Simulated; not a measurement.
# The band structure of Al₂Cu, by element

Khatyrkite (Al₂Cu) in the tetragonal space group I4/mcm, with a = 6.067 Å and c = 4.877 Å. Calculated with the RPBE functional (a plane-wave cutoff of 420 eV and 10 × 10 × 10 k-points). The size of the dots shows how much of each state lies on each element, as shares of the weight projected on atoms.

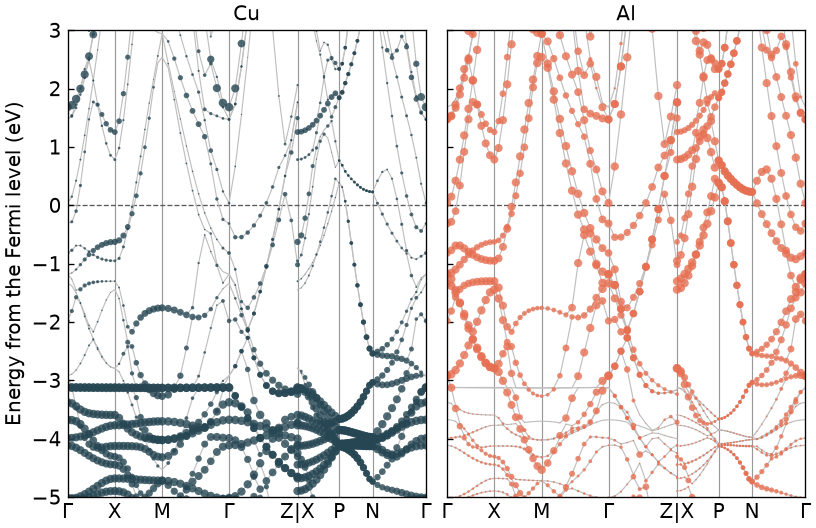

Within 0.3 eV of the Fermi level the states on these lines have 86 % of their weight on Al and 14 % on Cu.

The run (SCF, bands and DOS, RPBE, Al2Cu, 6 atoms, k-mesh 10×10×10, cutoff 420 eV, dense mesh 16×16×16) took 46 s on 2 threads of AMD EPYC 7R43 (Zen 3), shared host.
